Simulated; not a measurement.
# Real and imaginary parts of ε for Li₂O

Li₂O, cubic, space group Fm3̄m (No. 225), with a = 4.610 Å. The response was computed with PBE, for independent particles, on a mesh of 10 × 10 × 10 k-points, with Gaussian lines of 0.25 eV full width.

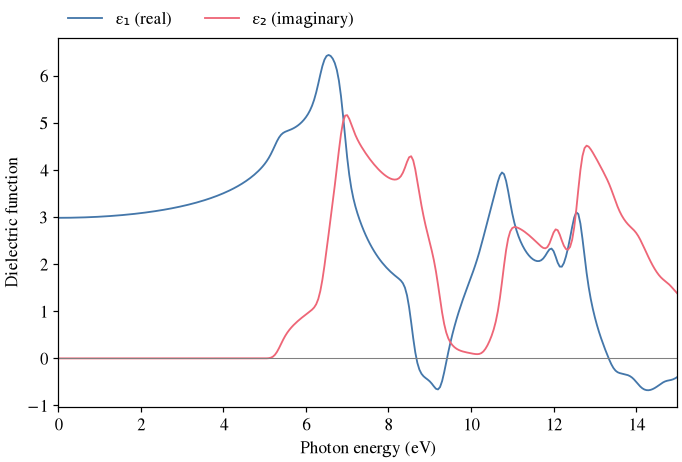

The curve of ε₁ starts from ε∞ = 2.98, which gives a refractive index of 1.73 for light well below the gap. ε₂ is largest at 7.0 eV, where it reaches 5.16, with further clear peaks at 8.5, 11.1 and 12.8 eV. ε₁ first turns negative at 8.7 eV. The smallest vertical gap on the mesh is 5.31 eV.

Weak waves in the curves can still stem from the k-mesh. The attraction between electron and hole is left out; with a gap this wide it binds excitons that shape the first part of a measured spectrum. Local fields are left out too. The smallest gap of all, 5.00 eV on the mesh, is indirect; the weak absorption that sets in there needs phonons and is missing here. PBE as a rule gives too small gaps, so direct absorption probably starts at a higher energy in the real crystal.

The run (SCF and optical response, PBE, Li2O, 3 atoms, k-mesh 8×8×8, cutoff 420 eV, dense mesh 10×10×10) took 2.4 s on 4 threads of Arm Neoverse V2, shared host.
